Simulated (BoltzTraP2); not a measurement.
# CdS: the thermopower peaks and the band gap

Hawleyite (CdS), cubic, space group F4̄3m (No. 216), a = 5.833 Å. Bands from the unnamed code with PBEsol and spin–orbit coupling, interpolated and summed by BoltzTraP2 with a constant relaxation time.

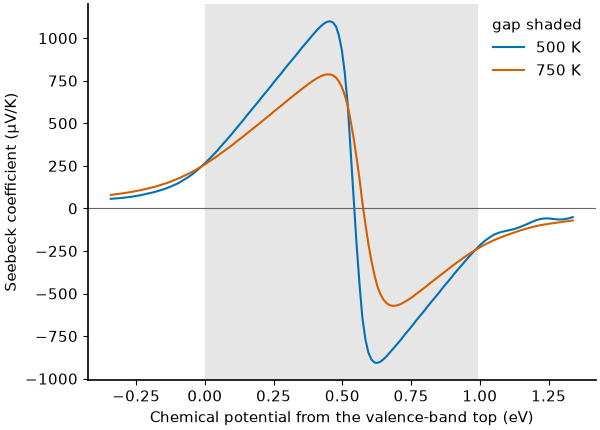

At 500 K S reaches 1099 µV/K on the hole side of the gap and −908 µV/K on the electron side. It passes through zero at 0.54 eV, where the parts of holes and electrons cancel, close to the middle of the gap. The rule of Goldsmid and Sharp, E_g ≈ 2e|S|T at the largest |S|, gives 1.10 eV; the gap of these bands is 0.99 eV. PBEsol tends to make gaps too small, and the peaks with them. CdS usually takes another structure.

Values given without a source come from calculations.

Wall times in the study that this comes from, which may hold more runs than are used here (PBEsol, spin-orbit, CdS, 2 atoms), all on 4 threads of Arm Neoverse V2, shared host:

| program | run | k-mesh | cutoff | dense mesh | wall time |
| --- | --- | --- | --- | --- | --- |
| unnamed code | SCF | 8×8×8 | 420 eV | – | 3.3 s |
| unnamed code | SCF, dense-mesh levels and bands, from a saved state | 8×8×8 | 420 eV | 14×14×14 | 15 s |
| BoltzTraP2 | BoltzTraP2 interpolation and integration | – | – | 14×14×14 | 3.8 s |
